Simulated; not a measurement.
## Run report: COS, geometry relaxation

- system: COS
- method: RKS PBE0-D4/def2-TZVP

Figures and captions count atoms from 1; the log counts them from 0 in places.

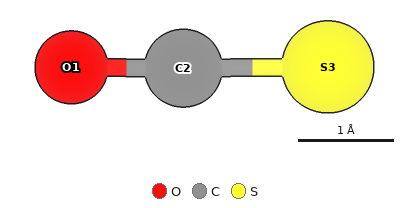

Fig. 1: The starting structure (ball-and-stick view, seen on its broad side; atoms are numbered from 1 in the order of the input).

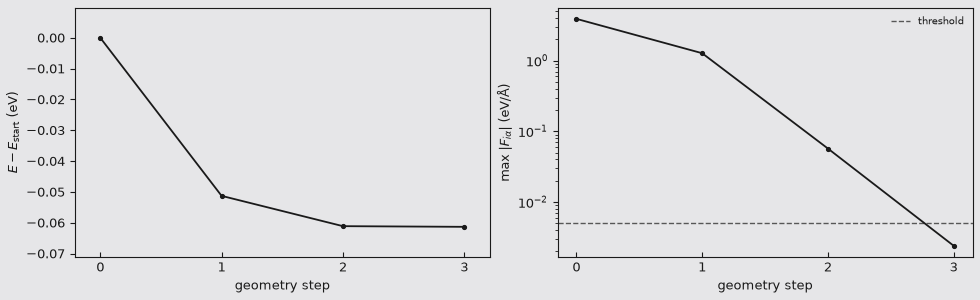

Fig. 2: Progress of the relaxation, step by step (the first geometry is step 0 here and step 1 in the log).

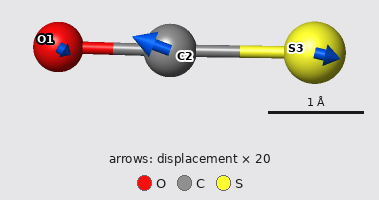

Fig. 3: The starting structure with the displacements as blue arrows, magnified 20 times (ball-and-stick view, seen at a tilt). The two geometries are laid on each other by the best rigid fit. After 3 geometry steps the energy has fallen by 0.061 eV. Largest force component: 3.9 eV/Å at the start, 0.0024 eV/Å at the end. The atom that moves furthest after the best rigid fit is C2 (0.022 Å). By element the largest moves are C 0.022 Å, S 0.014 Å, O 0.008 Å. Distances before and after: C2–S3 1.524 → 1.558 Å, O1–C2 1.179 → 1.152 Å. (Atoms are counted from 1 in the order of the input.)

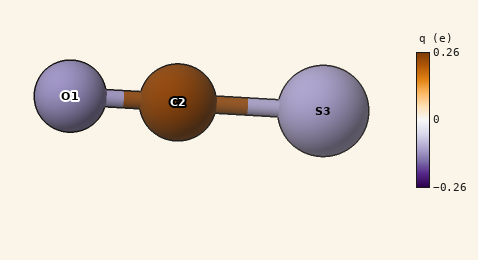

Fig. 4: Mulliken charges, as the colour of each atom (ball-and-stick view, seen at an oblique angle; atoms are numbered from 1 in the order of the input; Mulliken charges depend strongly on the basis). By element: O −0.13, C +0.25 and S −0.12 e.

The input and output of the run follow.

The input:
```yaml
crystal:
  periodic: [false, false, false]
  atoms:
    - {symbol: O, position_ang: [-0.252501, -0.138932, -0.455641]}
    - {symbol: C, position_ang: [0.021488, 0.012794, 0.681338]}
    - {symbol: S, position_ang: [0.354652, 0.197425, 2.156523]}
basis:
  gaussian: {orbitals: def2-TZVP}
hamiltonian: {xc: pbe0, dispersion: d4}
relax: {f_tol: 0.005, max_steps: 200}
```

Run as:
```bash
dft run in.yaml --threads 4 --pin off --events-out ev --progress --plain --max-ram 9574MiB
```

What the program printed:
```
Functional definition: PBE0
  name "PBE0"
  cite "Adamo & Barone, J. Chem. Phys. 110, 6158 (1999) doi:10.1063/1.478522"
  cite "Perdew, Burke & Ernzerhof, Phys. Rev. Lett. 77, 3865 (1996) doi:10.1103/PhysRevLett.77.3865"
  parent pbe
  parameter a = 0.25
  parameter kappa = 0.804
  parameter beta = 0.06672455060314922
  exchange = (1 - a)*pbe_x(kappa = kappa, mu = beta*pi^2/3) + a*exact_x
  correlation = pbe_c(beta = beta)
602 factors; their error is unknown
mean field evaluation 1: about -13910.3272 eV, gradient 4.4e1 eV
mean field evaluation 2: about -13892.2187 eV, gradient 1.0e2 eV
mean field evaluation 4: about -13913.9428 eV, gradient 8.2e0 eV
mean field evaluation 8: about -13914.1389 eV, gradient 1.9e-1 eV
mean field evaluation 16: about -13914.1390 eV, gradient 3.9e-5 eV
mean field -13914.13897467 eV, -511.3351759770 hartree, gradient 3.9e-5 eV, S^2 0.000000; 0 other end points of the search recorded, 0 dependent functions left out
the calculation of the forces begins
reference -13914.13899239 eV, -511.3351766280 hartree; 15, 15 occupied and 84, 84 virtual orbitals, 602 factors
relax step   1: F+E_penalty+E_count = -13914.17799691 eV  Δ(F+E_penalty+E_count) = +0.000e0 eV  max|allowed force component| = 3.899e0 eV/Å  Δτ_max = 0.0000 Å  (27 SCF iters, accepted)
these checks for a lower state are left out or cut short: starts, cluster_reference, orbital_swaps, neighbouring_geometries, increment
602 factors; their error is unknown
mean field -13914.19023963 eV, -511.3370599295 hartree, gradient 2.0e-5 eV, S^2 0.000000; 0 other end points of the search recorded, 0 dependent functions left out
the calculation of the forces begins
reference -13914.19025729 eV, -511.3370605784 hartree; 15, 15 occupied and 84, 84 virtual orbitals, 602 factors
relax step   2: F+E_penalty+E_count = -13914.22928027 eV  Δ(F+E_penalty+E_count) = -5.128e-2 eV  max|allowed force component| = 1.273e0 eV/Å  Δτ_max = 0.0125 Å  (30 SCF iters, accepted)
these checks for a lower state are left out or cut short: starts, cluster_reference, orbital_swaps, neighbouring_geometries, increment
602 factors; their error is unknown
mean field evaluation 32: about -13914.2001 eV, gradient 2.3e-5 eV
mean field -13914.20011314 eV, -511.3374227743 hartree, gradient 2.3e-5 eV, S^2 0.000000; 0 other end points of the search recorded, 0 dependent functions left out
the calculation of the forces begins
reference -13914.20013079 eV, -511.3374234230 hartree; 15, 15 occupied and 84, 84 virtual orbitals, 602 factors
relax step   3: F+E_penalty+E_count = -13914.23910997 eV  Δ(F+E_penalty+E_count) = -9.830e-3 eV  max|allowed force component| = 5.714e-2 eV/Å  Δτ_max = 0.0110 Å  (31 SCF iters, accepted)
these checks for a lower state are left out or cut short: starts, cluster_reference, orbital_swaps, neighbouring_geometries, increment
602 factors; their error is unknown
mean field -13914.20032745 eV, -511.3374306502 hartree, gradient 1.8e-5 eV, S^2 0.000000; 0 other end points of the search recorded, 0 dependent functions left out
the calculation of the forces begins
reference -13914.20034510 eV, -511.3374312989 hartree; 15, 15 occupied and 84, 84 virtual orbitals, 602 factors
relax step   4: F+E_penalty+E_count = -13914.23932552 eV  Δ(F+E_penalty+E_count) = -2.155e-4 eV  max|allowed force component| = 2.410e-3 eV/Å  Δτ_max = 0.0043 Å  (31 SCF iters, accepted)
602 factors; their error is unknown
mean field -13914.20032745 eV, -511.3374306502 hartree, gradient 1.8e-5 eV, S^2 0.000000; 1 other end points of the search recorded, 0 dependent functions left out
the calculation of the forces begins
reference -13914.20034510 eV, -511.3374312989 hartree; 15, 15 occupied and 84, 84 virtual orbitals, 602 factors
Total energy: -13914.23934317 eV, -511.3388644512 hartree
Atom 0 at    -0.247528    -0.136200    -0.450260 Å, force    -0.000359    -0.000200    -0.002410 eV/Å
Atom 1 at     0.010941     0.006992     0.663509 Å, force    -0.000022    -0.000010     0.001405 eV/Å
Atom 2 at     0.360226     0.200496     2.168971 Å, force     0.000381     0.000210     0.001006 eV/Å
Dipole moment:     0.032800     0.018171     0.141336 e Å
```

Trajectory as extended XYZ (Å, eV, eV/Å), 4 frames, from step=1 to step=4:
```
3
Properties=species:S:1:pos:R:3:forces:R:3 step=1 energy=-13914.17800
O    -0.2525   -0.1389   -0.4556    0.6091   0.3370   2.3032
C     0.0215    0.0128    0.6813   -1.0111  -0.5595  -3.8990
S     0.3547    0.1974    2.1565    0.4021   0.2225   1.5958
3
Properties=species:S:1:pos:R:3:forces:R:3 step=2 energy=-13914.22928
O    -0.2497   -0.1374   -0.4466    0.1352   0.0746   0.3732
C     0.0176    0.0107    0.6697   -0.3739  -0.2066  -1.2733
S     0.3557    0.1980    2.1591    0.2387   0.1320   0.9002
3
Properties=species:S:1:pos:R:3:forces:R:3 step=3 energy=-13914.23911
O    -0.2497   -0.1374   -0.4498    0.0363   0.0199   0.0114
C     0.0146    0.0090    0.6624   -0.0571  -0.0313   0.0061
S     0.3587    0.1997    2.1696    0.0208   0.0114  -0.0176
3
Properties=species:S:1:pos:R:3:forces:R:3 step=4 energy=-13914.23933
O    -0.2475   -0.1362   -0.4503   -0.0004  -0.0002  -0.0024
C     0.0109    0.0070    0.6635    0.0000   0.0000   0.0014
S     0.3602    0.2005    2.1690    0.0004   0.0002   0.0010
```

Summary:

```tsv
quantity	value
outcome	converged
total energy	−13914.2393 eV
mean-field energy	−13914.2003 eV
dispersion energy	−0.0390 eV
SCF solution under orbital rotations	stable
largest force (length of the vector) at the end	0.002 eV/Å
dipole moment	0.70 D
hardware	4 threads of Intel Xeon, 31 GiB of memory available, shared host
wall time	1.6 s (CPU time 5.1 s)
peak memory	0.38 GiB
```
